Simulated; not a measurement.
# How the atoms of CdCl₂ vibrate

CdCl₂ (space group R3̄m, No. 166), with a = 3.820 Å and c = 18.754 Å. The arrows show how the atoms move in three of the vibrations at the zone centre; half a period later all arrows turn round. Modes computed with PBEsol by linear response (a plane-wave cutoff of 420 eV and 9 × 9 × 9 k-points), at the computed lattice constants.

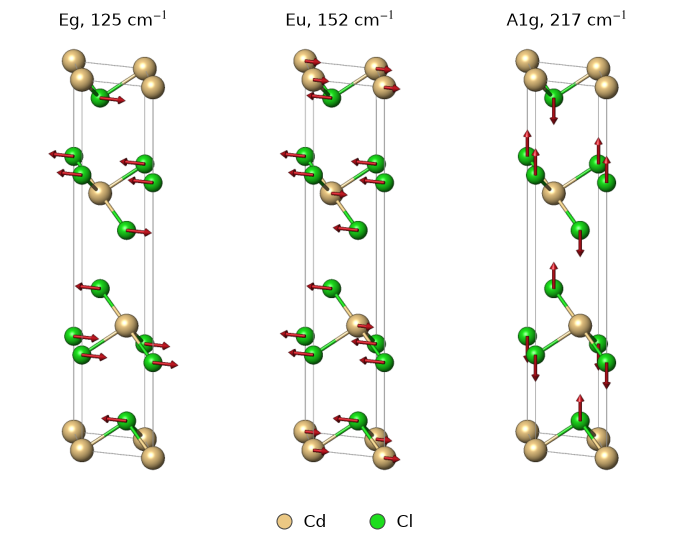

- The Eg mode at 125 cm⁻¹ is twofold, so the motion can also point elsewhere; in it the Cd atom stays at rest and the Cl atoms move. It absorbs no infrared light.
- The Eu mode at 152 cm⁻¹ is twofold, so the motion can also point elsewhere; in it Cl has 61 % of the kinetic energy.
- The A1g mode at 217 cm⁻¹: the Cd atom stays at rest and the Cl atoms move. It absorbs no infrared light.
- For polar vibrations these are the transverse frequencies; the longitudinal partner, which the crystal's own electric field lifts, lies higher.

Measured cost: 4.7 min on 2 threads of Intel Xeon Platinum 8259CL at 2.50GHz (Skylake/Cascade Lake), shared host (DFPT phonons, PBEsol, CdCl2, 3 atoms, k-mesh 9×9×9, cutoff 420 eV).
